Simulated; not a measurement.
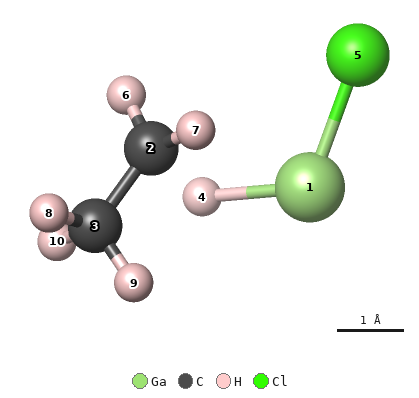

Fig. 1: The input geometry (ball-and-stick view, seen at a tilt; atoms are numbered from 1 in the order of the input). Sticks mark near contacts.

## Run report: C2H6ClGa, geometry relaxation (part 1 of 2)

The run: geometry relaxation of C2H6ClGa. Method and program: RKS PBE0-D4/def2-SVP.

The input holds or restrains some coordinates. Figures and captions count atoms from 1; the log counts them from 0 in places.

### Input
```yaml
crystal:
  periodic: [false, false, false]
  atoms:
    - {symbol: Ga, position_ang: [-0.813100, 1.641000, 1.521600]}
    - {symbol: C, position_ang: [0.540000, -0.041900, -0.281000]}
    - {symbol: C, position_ang: [-0.353500, -0.961500, -1.014600]}
    - {symbol: H, position_ang: [-0.711900, -0.242700, 1.895000]}
    - {symbol: Cl, position_ang: [0.989300, 2.759800, 1.960100]}
    - {symbol: H, position_ang: [1.318000, -0.458800, 0.338700]}
    - {symbol: H, position_ang: [0.767200, 0.909300, -0.745800]}
    - {symbol: H, position_ang: [0.130300, -1.292700, -1.942700]}
    - {symbol: H, position_ang: [-1.281900, -0.465900, -1.304600]}
    - {symbol: H, position_ang: [-0.584400, -1.846600, -0.426700]}
basis:
  gaussian: {orbitals: def2-SVP}
hamiltonian: {xc: pbe0, dispersion: d4}
relax: {f_tol: 0.04, max_steps: 150, escape_saddle: false, constraints: [{distance: [1, 3]}, {distance: [0, 1]}, {distance: [0, 3]}]}
```

Launched with:
```bash
dft run in.yaml --threads 4 --pin off --events-out ev --progress --plain --max-ram 9574MiB
```

### The program's output
```
Functional definition: PBE0
  name "PBE0"
  cite "Adamo & Barone, J. Chem. Phys. 110, 6158 (1999) doi:10.1063/1.478522"
  cite "Perdew, Burke & Ernzerhof, Phys. Rev. Lett. 77, 3865 (1996) doi:10.1103/PhysRevLett.77.3865"
  parent pbe
  parameter a = 0.25
  parameter kappa = 0.804
  parameter beta = 0.06672455060314922
  exchange = (1 - a)*pbe_x(kappa = kappa, mu = beta*pi^2/3) + a*exact_x
  correlation = pbe_c(beta = beta)
1164 factors; integrals over basis functions are off by at most 3.1e-4 eV
mean field evaluation 1: about -67030.3537 eV, gradient 6.3e1 eV
mean field evaluation 2: about -66935.0635 eV, gradient 1.4e2 eV
mean field evaluation 4: about -67037.4222 eV, gradient 3.6e1 eV
mean field evaluation 8: about -67043.7861 eV, gradient 1.5e0 eV
mean field evaluation 16: about -67043.8101 eV, gradient 2.6e-3 eV
mean field -67043.81012990 eV, -2463.8145783471 hartree, gradient 3.2e-5 eV, S^2 0.000000; 0 other end points of the search recorded, 0 dependent functions left out
the calculation of the forces begins
reference -67043.81015902 eV, -2463.8145794173 hartree; 33, 33 occupied and 75, 75 virtual orbitals, 1164 factors
relax step   1: F+E_penalty+E_count = -67043.99696246 eV  Δ(F+E_penalty+E_count) = +0.000e0 eV  max|allowed force component| = 8.002e-1 eV/Å  Δτ_max = 0.0000 Å  (34 SCF iters, accepted)
  distance C 1 - H 3 held at 2.518442 Å   reaction = +1.6877e0 eV/Å
  distance Ga 0 - C 1 held at 2.812899 Å   reaction = -1.5039e0 eV/Å
  distance Ga 0 - H 3 held at 1.923017 Å   reaction = +1.4363e0 eV/Å
these checks for a lower state are left out or cut short: starts, cluster_reference, orbital_swaps, neighbouring_geometries, increment
1164 factors; integrals over basis functions are off by at most 3.6e-4 eV
mean field -67044.05311688 eV, -2463.8235079541 hartree, gradient 1.2e-5 eV, S^2 0.000000; 0 other end points of the search recorded, 0 dependent functions left out
[... from here on the field's lines of each further geometry are left out, up to the last ...]
relax step   2: F+E_penalty+E_count = -67044.24286986 eV  Δ(F+E_penalty+E_count) = -2.459e-1 eV  max|allowed force component| = 5.232e-1 eV/Å  Δτ_max = 0.1948 Å  (32 SCF iters, accepted)
relax step   3: F+E_penalty+E_count = -67044.35460149 eV  Δ(F+E_penalty+E_count) = -1.117e-1 eV  max|allowed force component| = 7.757e-1 eV/Å  Δτ_max = 0.1949 Å  (31 SCF iters, accepted)
relax step   4: F+E_penalty+E_count = -67044.41354951 eV  Δ(F+E_penalty+E_count) = -5.895e-2 eV  max|allowed force component| = 3.015e-1 eV/Å  Δτ_max = 0.1724 Å  (31 SCF iters, accepted)
relax step   5: F+E_penalty+E_count = -67044.45578898 eV  Δ(F+E_penalty+E_count) = -4.224e-2 eV  max|allowed force component| = 2.072e-1 eV/Å  Δτ_max = 0.1180 Å  (31 SCF iters, accepted)
relax step   6: F+E_penalty+E_count = -67044.52606484 eV  Δ(F+E_penalty+E_count) = -7.028e-2 eV  max|allowed force component| = 3.690e-1 eV/Å  Δτ_max = 0.1947 Å  (32 SCF iters, accepted)
relax step   7: F+E_penalty+E_count = -67044.60065595 eV  Δ(F+E_penalty+E_count) = -7.459e-2 eV  max|allowed force component| = 4.985e-1 eV/Å  Δτ_max = 0.1972 Å  (32 SCF iters, accepted)
relax step   8: F+E_penalty+E_count = -67044.69540282 eV  Δ(F+E_penalty+E_count) = -9.475e-2 eV  max|allowed force component| = 5.037e-1 eV/Å  Δτ_max = 0.1949 Å  (31 SCF iters, accepted)
relax step   9: F+E_penalty+E_count = -67044.81406211 eV  Δ(F+E_penalty+E_count) = -1.187e-1 eV  max|allowed force component| = 4.923e-1 eV/Å  Δτ_max = 0.1950 Å  (31 SCF iters, accepted)
relax step  10: F+E_penalty+E_count = -67044.94282613 eV  Δ(F+E_penalty+E_count) = -1.288e-1 eV  max|allowed force component| = 4.222e-1 eV/Å  Δτ_max = 0.1950 Å  (30 SCF iters, accepted)
relax step  11: F+E_penalty+E_count = -67045.04819212 eV  Δ(F+E_penalty+E_count) = -1.054e-1 eV  max|allowed force component| = 5.847e-1 eV/Å  Δτ_max = 0.1904 Å  (30 SCF iters, accepted)
relax step  12: F+E_penalty+E_count = -67045.13237559 eV  Δ(F+E_penalty+E_count) = -8.418e-2 eV  max|allowed force component| = 2.739e-1 eV/Å  Δτ_max = 0.1965 Å  (30 SCF iters, accepted)
relax step  13: F+E_penalty+E_count = -67045.20168740 eV  Δ(F+E_penalty+E_count) = -6.931e-2 eV  max|allowed force component| = 5.058e-1 eV/Å  Δτ_max = 0.1951 Å  (32 SCF iters, accepted)
relax step  14: F+E_penalty+E_count = -67045.25815594 eV  Δ(F+E_penalty+E_count) = -5.647e-2 eV  max|allowed force component| = 6.392e-1 eV/Å  Δτ_max = 0.1941 Å  (31 SCF iters, accepted)
relax step  15: F+E_penalty+E_count = -67045.34914633 eV  Δ(F+E_penalty+E_count) = -9.099e-2 eV  max|allowed force component| = 1.522e0 eV/Å  Δτ_max = 0.1942 Å  (31 SCF iters, accepted)
relax step  16: F+E_penalty+E_count = -67045.58857844 eV  Δ(F+E_penalty+E_count) = -2.394e-1 eV  max|allowed force component| = 2.158e0 eV/Å  Δτ_max = 0.1935 Å  (29 SCF iters, accepted)
relax step  17: F+E_penalty+E_count = -67045.94383029 eV  Δ(F+E_penalty+E_count) = -3.553e-1 eV  max|allowed force component| = 1.662e0 eV/Å  Δτ_max = 0.1949 Å  (30 SCF iters, accepted)
relax step  18: F+E_penalty+E_count = -67046.22106765 eV  Δ(F+E_penalty+E_count) = -2.772e-1 eV  max|allowed force component| = 5.676e-1 eV/Å  Δτ_max = 0.1950 Å  (29 SCF iters, accepted)
relax step  19: F+E_penalty+E_count = -67046.36929023 eV  Δ(F+E_penalty+E_count) = -1.482e-1 eV  max|allowed force component| = 5.380e-1 eV/Å  Δτ_max = 0.1947 Å  (29 SCF iters, accepted)
relax step  20: F+E_penalty+E_count = -67046.46047017 eV  Δ(F+E_penalty+E_count) = -9.118e-2 eV  max|allowed force component| = 3.383e-1 eV/Å  Δτ_max = 0.2000 Å  (28 SCF iters, accepted)
relax step  21: F+E_penalty+E_count = -67046.49083004 eV  Δ(F+E_penalty+E_count) = -3.036e-2 eV  max|allowed force component| = 1.775e-1 eV/Å  Δτ_max = 0.1999 Å  (29 SCF iters, accepted)
relax step  22: F+E_penalty+E_count = -67046.50322782 eV  Δ(F+E_penalty+E_count) = -1.240e-2 eV  max|allowed force component| = 1.799e-1 eV/Å  Δτ_max = 0.1997 Å  (29 SCF iters, accepted)
the calculation of the forces begins
reference -67046.31048109 eV, -2463.9064645585 hartree; 33, 33 occupied and 75, 75 virtual orbitals, 1167 factors
relax step  23: F+E_penalty+E_count = -67046.50933409 eV  Δ(F+E_penalty+E_count) = -6.106e-3 eV  max|allowed force component| = 3.793e-2 eV/Å  Δτ_max = 0.0818 Å  (28 SCF iters, accepted)
  distance C 1 - H 3 held at 2.518442 Å   reaction = -4.6880e-1 eV/Å
  distance Ga 0 - C 1 held at 2.812899 Å   reaction = +4.9861e-1 eV/Å
  distance Ga 0 - H 3 held at 1.923017 Å   reaction = +2.5627e0 eV/Å
1167 factors; integrals over basis functions are off by at most 9.9e-4 eV
mean field evaluation 192: about -67046.3105 eV, gradient 1.6e-4 eV
```

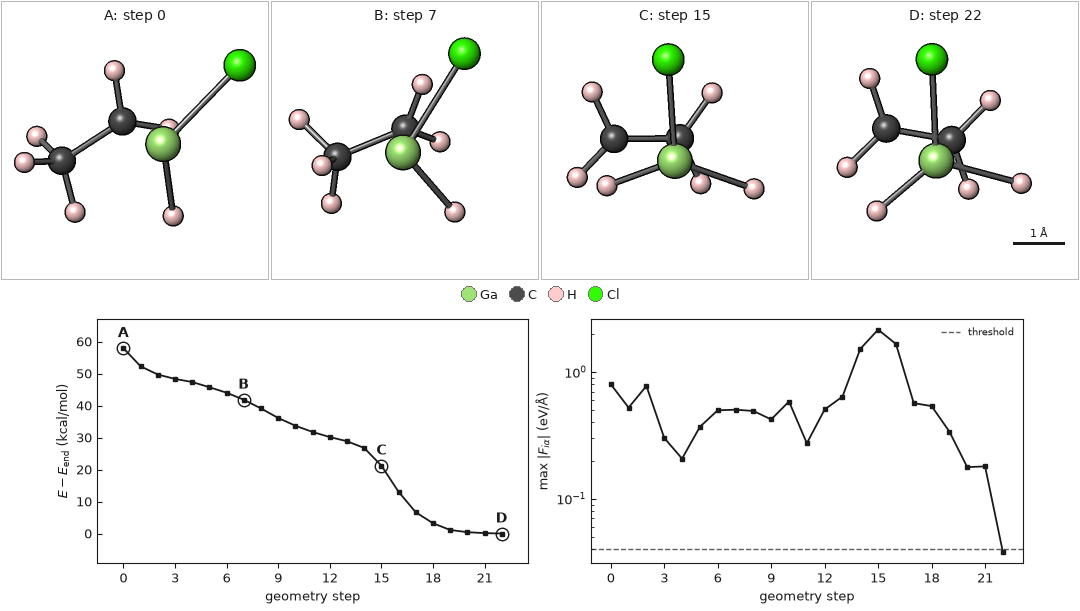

Fig. 2: Frames of the restrained relaxation (ball-and-stick view, seen at a tilt) above the curves, on which the letters mark them (the first geometry is step 0 here and step 1 in the log).

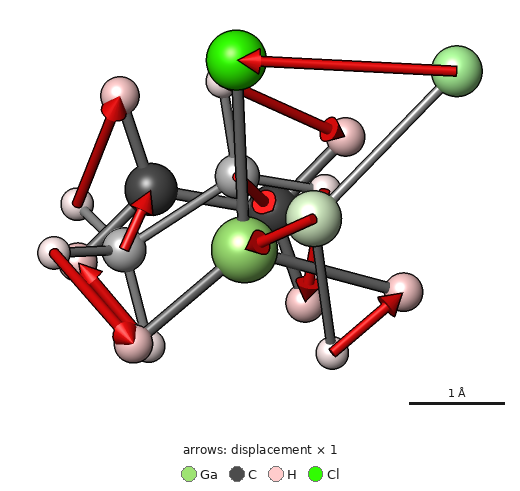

Fig. 3: Start (faint) and end (solid) with the displacements as red arrows, at true length (ball-and-stick view, seen at a tilt). The two geometries are laid on each other by the best rigid fit. After 22 geometry steps the energy has fallen by 57.9 kcal/mol. Largest force component left free by the constraints: 0.8 eV/Å at the start, 0.038 eV/Å at the end. Cl5 moves most after the best rigid fit: 2.34 Å. Largest moves by element: Cl 2.34 Å, H 2.24 Å, Ga 1.04 Å, C 0.93 Å. Among the contacts that change: C3–H9 1.092 → 3.163 Å, Ga1–H9 3.556 → 1.555 Å, C2–C3 1.477 → 1.346 Å, C2–H6 1.078 → 1.094 Å. New bonds form: Ga1–H9 (3.56 → 1.55 Å). Bonds break: C3–H9 (1.09 → 3.16 Å). Among the angles that change: C2–C3–H8 109.9° → 121.0°, C2–C3–H10 111.5° → 121.8°, H8–C3–H10 107.8° → 117.1°. (Atoms are counted from 1 in the order of the input.)

```
mean field -67046.31045109 eV, -2463.9064634561 hartree, gradient 8.0e-6 eV, S^2 0.000000; 1 other end points of the search recorded, 0 dependent functions left out
the calculation of the forces begins
reference -67046.31048109 eV, -2463.9064645585 hartree; 33, 33 occupied and 75, 75 virtual orbitals, 1167 factors
Total energy: -67046.50936409 eV, -2463.9137733741 hartree
Atom 0 at    -1.086118     0.841610     0.812715 Å, force     2.038716    -1.167214     1.595666 eV/Å
Atom 1 at     1.060467    -0.766500    -0.034964 Å, force    -0.226001     0.090320    -0.234027 eV/Å
Atom 2 at     0.247373    -0.557448    -1.087038 Å, force     0.037926     0.035933    -0.017509 eV/Å
Atom 3 at     0.156939     0.174221     2.119388 Å, force    -1.833491     1.064046    -1.329869 eV/Å
Atom 4 at    -0.620680     2.814513     0.052126 Å, force     0.012879    -0.015600    -0.004600 eV/Å
Atom 5 at     0.987714    -1.669429     0.577757 Å, force     0.001458     0.012811     0.004903 eV/Å
Atom 6 at     1.838983    -0.048623     0.237972 Å, force     0.011853    -0.014553    -0.020815 eV/Å
Atom 7 at     0.356463     0.331725    -1.715388 Å, force    -0.014395     0.008557    -0.016681 eV/Å
Atom 8 at    -2.433894     0.170467     0.424867 Å, force    -0.029602    -0.013357     0.002233 eV/Å
Atom 9 at    -0.507248    -1.290536    -1.387436 Å, force     0.000656    -0.000944     0.020699 eV/Å
Dipole moment:     0.084831    -0.527273    -0.162801 e Å
```

### Trajectory as extended XYZ (Å, eV, eV/Å), 23 frames, from step=1 to step=23
```
10
Properties=species:S:1:pos:R:3:forces:R:3 step=1 energy=-67043.99696
Ga   -0.8131    1.6410    1.5216   -1.3129  -0.7658   0.8636
C     0.5400   -0.0419   -0.2810   -0.2143  -1.4470   0.6843
C    -0.3535   -0.9615   -1.0146    0.2778   0.3895   0.4500
H    -0.7119   -0.2427    1.8950    0.5425   1.4107  -1.5916
Cl    0.9893    2.7598    1.9601    0.6611   0.1371  -0.2079
H     1.3180   -0.4588    0.3387    0.5747  -0.1915   0.0846
H     0.7672    0.9093   -0.7458   -0.0760   0.8002   0.1892
H     0.1303   -1.2927   -1.9427    0.0995  -0.0955  -0.4261
H    -1.2819   -0.4659   -1.3046   -0.4349   0.1211  -0.1669
H    -0.5844   -1.8466   -0.4267   -0.1174  -0.3587   0.1209
10
Properties=species:S:1:pos:R:3:forces:R:3 step=2 energy=-67044.24287
Ga   -0.8696    1.6416    1.4559   -0.8420  -0.4547   0.7709
C     0.5842   -0.0737   -0.2342   -0.3929  -0.6182   0.4953
C    -0.3431   -0.9483   -0.9923    0.1883   0.1847   0.1805
H    -0.7784   -0.2324    1.8778    0.7628   1.2103  -1.5658
Cl    1.0200    2.7096    1.8385    0.2684  -0.0369  -0.1853
H     1.4388   -0.5159    0.2858    0.0970   0.0896  -0.1467
H     0.6980    0.9797   -0.5778   -0.0704  -0.3425   0.5232
H     0.1102   -1.2486   -1.9587    0.0217   0.0177  -0.0883
H    -1.2876   -0.4430   -1.2519   -0.0515   0.0722   0.0487
H    -0.5727   -1.8690   -0.4430    0.0186  -0.1222  -0.0326
10
Properties=species:S:1:pos:R:3:forces:R:3 step=3 energy=-67044.35460
Ga   -0.9119    1.6607    1.3894   -0.5821  -0.3266   0.7097
C     0.5999   -0.1101   -0.1889   -0.5467  -0.2973   0.5274
C    -0.3317   -0.9433   -0.9879    0.0967   0.0938   0.1067
H    -0.8095   -0.1913    1.8967    0.8344   0.9888  -1.5722
Cl    1.0414    2.6702    1.7244    0.1023  -0.0120  -0.0942
H     1.5073   -0.5633    0.2392   -0.1422   0.2303  -0.1473
H     0.6333    0.9942   -0.3946    0.0915  -0.7757   0.3782
H     0.1022   -1.1804   -1.9867   -0.0074   0.0710   0.1015
H    -1.2892   -0.4299   -1.1957    0.0803   0.0031   0.0956
H    -0.5418   -1.9069   -0.4961    0.0732   0.0245  -0.1056
10
Properties=species:S:1:pos:R:3:forces:R:3 step=4 energy=-67044.41355
Ga   -0.9570    1.6733    1.2933   -0.4976  -0.3815   0.6366
C     0.6312   -0.1595   -0.1317   -0.5967  -0.6770   0.3956
C    -0.3252   -0.9263   -0.9627    0.0368  -0.0613   0.0609
H    -0.8774   -0.1547    1.8849    0.9392   0.8633  -1.4745
Cl    1.0178    2.6607    1.6000    0.0668   0.1107   0.0234
H     1.5765   -0.6331    0.1770   -0.2152   0.1846   0.0564
H     0.6597    0.9397   -0.2331    0.1430  -0.2576   0.1403
H     0.0540   -1.0365   -2.0122   -0.0914   0.1037   0.3015
H    -1.3062   -0.4106   -1.0438    0.1827  -0.1231   0.0270
H    -0.4733   -1.9530   -0.5718    0.0326   0.2382  -0.1673
10
Properties=species:S:1:pos:R:3:forces:R:3 step=5 energy=-67044.45579
Ga   -1.0158    1.6281    1.2108   -0.4637  -0.3278   0.6599
C     0.6559   -0.1983   -0.1242   -0.4357  -0.5350   0.6157
C    -0.3329   -0.9021   -0.9612    0.1476  -0.0008   0.2072
H    -0.7858   -0.1364    1.9399    0.7939   0.6912  -1.5736
Cl    0.9304    2.6780    1.5227    0.0741   0.2038   0.0223
H     1.5677   -0.7099    0.2096   -0.1339   0.0262   0.0359
H     0.7451    0.8984   -0.1723    0.0724  -0.2020   0.0540
H     0.0256   -0.9549   -2.0158   -0.1010   0.0958   0.1144
H    -1.3013   -0.3625   -0.9856    0.0447  -0.0339  -0.0419
H    -0.4888   -1.9403   -0.6239    0.0017   0.0824  -0.0938
10
Properties=species:S:1:pos:R:3:forces:R:3 step=6 energy=-67044.52606
Ga   -1.0605    1.5505    1.1100   -0.2635  -0.2238   0.6785
C     0.7063   -0.2620   -0.1171   -0.2354  -0.3523   0.9711
C    -0.3442   -0.8689   -0.9437    0.3690   0.0614   0.1026
H    -0.7204   -0.1432    1.9548    0.7353   0.6423  -1.5577
Cl    0.8035    2.7872    1.4233   -0.1501  -0.0048  -0.0711
H     1.5671   -0.8373    0.2413   -0.1345  -0.1389  -0.0245
H     0.8895    0.8239   -0.0913   -0.0802  -0.1415  -0.0751
H    -0.0419   -0.8234   -2.0149   -0.1766   0.1000   0.0744
H    -1.2975   -0.2982   -0.8685   -0.0036   0.0076  -0.0614
H    -0.5018   -1.9286   -0.6940   -0.0604   0.0498  -0.0370
```

Time and hardware: the PBE0-D4/def2-SVP run behind this (10 atoms in its input) took 48 s (wall time) on 4 threads of Arm Neoverse V1. The host was shared with other jobs. The program was a development build.
